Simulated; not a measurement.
# ε₂ of Bi₂Te₃: r²SCAN, LDA and PBE compared

Tellurobismuthite (Bi₂Te₃), trigonal, space group R3̄m (No. 166); a = 4.386 Å and c = 30.497 Å. The same cell was run with r²SCAN, LDA and PBE on 8 × 8 × 8 k-points with the bands interpolated in between, from independent transitions between the bands. The plot shows ε₂ for a field across the optic axis.

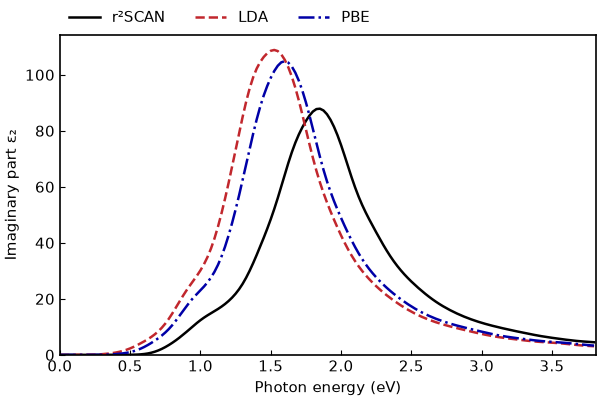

```
functional  smallest vertical gap (eV)  ε∞, field across the optic axis  one peak of ε₂ (eV)
    r²SCAN                        0.52                            34.69                  1.8
       LDA                        0.21                            47.38                  1.5
       PBE                        0.29                            43.14                  1.6
```

r²SCAN opens the widest vertical gap, 0.52 eV, 0.31 eV more than LDA, and has the lowest ε∞. Local fields are left out. These functionals as a rule give too small a gap, while the missing spin–orbit coupling, sizeable for Bi and Te, as a rule widens it.

Unless a measurement is named, the values are calculated.

What the underlying runs cost (SCF, optical response and bands, Bi2Te3, 5 atoms, k-mesh 6×6×6, dense mesh 8×8×8), all on 4 threads of Arm Neoverse V2, shared host:

| level | cutoff | wall time |
| --- | --- | --- |
| LDA | 420 eV | 7.7 min |
| r2SCAN | 500 eV | 5.3 min |
| PBE | 420 eV | 7.7 min |
